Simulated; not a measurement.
# Structure of LaBiS₂O

LaBiS₂O (space group P4/nmm, No. 129), a = 4.054 Å and c = 14.256 Å. Cell and atoms were relaxed with PBE.

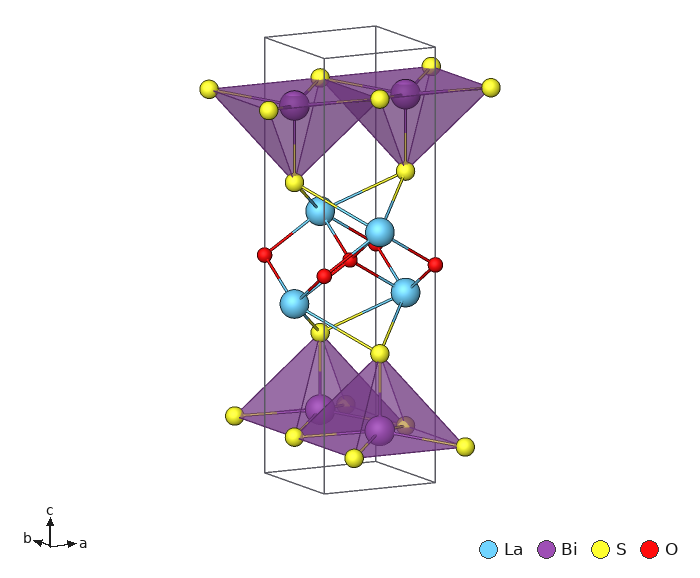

The Bi atoms sit inside the shaded polyhedra. The frame is the conventional cell. Atoms beyond the cell are drawn where they complete the neighbours of those inside.

Each La has four O and four S neighbours, four at 2.38 Å and four at 3.22 Å, at the corners of a distorted square antiprism. Each Bi has five S neighbours, one at 2.52 Å and four at 2.89 Å, at the corners of a distorted square pyramid. The BiS₅ square pyramids share edges and corners with one another. Each O is bound to four La. The bonds drawn link the atoms into layers; none run from one layer to the next.

With 2 formula units in a cell of 234.2 Å³ the density is 6.07 g/cm³.

Run time: 37 s on 8 threads of Arm Neoverse N1, shared host (cell relaxation, PBE, LaBiS2O, 10 atoms, k-mesh 6×6×2, cutoff 420 eV).
